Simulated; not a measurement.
# I on the P site in GaP: how the atoms around it move

I on the P site in GaP, a crystal with space group F4̄3m: charge state +1, in a supercell of 54 atoms whose total spin moment was set to 1 μB. The atoms were relaxed with r²SCAN.

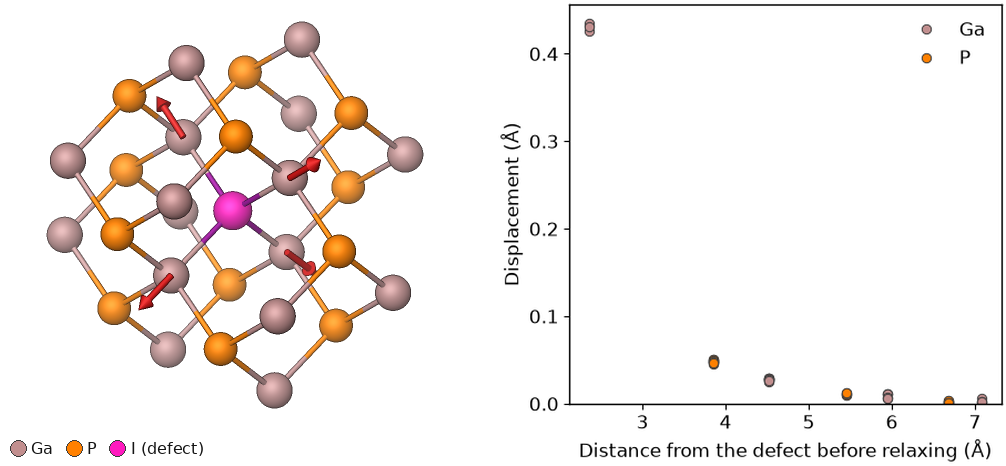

Left: the surroundings of the defect before relaxing, with arrows 3 times as long as the displacements. Right: how far each other atom moves.

The nearest neighbours of the I atom are four Ga. Their distance from it grows from 2.36 to 2.79 Å on average. The largest displacement of another atom is 0.43 Å; beyond 5.8 Å, half the shortest distance between a defect and its periodic image, no atom moves by more than 0.02 Å.

Run time: 23 min on 4 threads of Intel Xeon Platinum 8259CL at 2.50GHz (Skylake/Cascade Lake), shared host (relaxation of atoms, r2SCAN, spin-polarised, Ga27P26I, 54 atoms, charge +1, k-mesh 2×2×2, cutoff 500 eV).
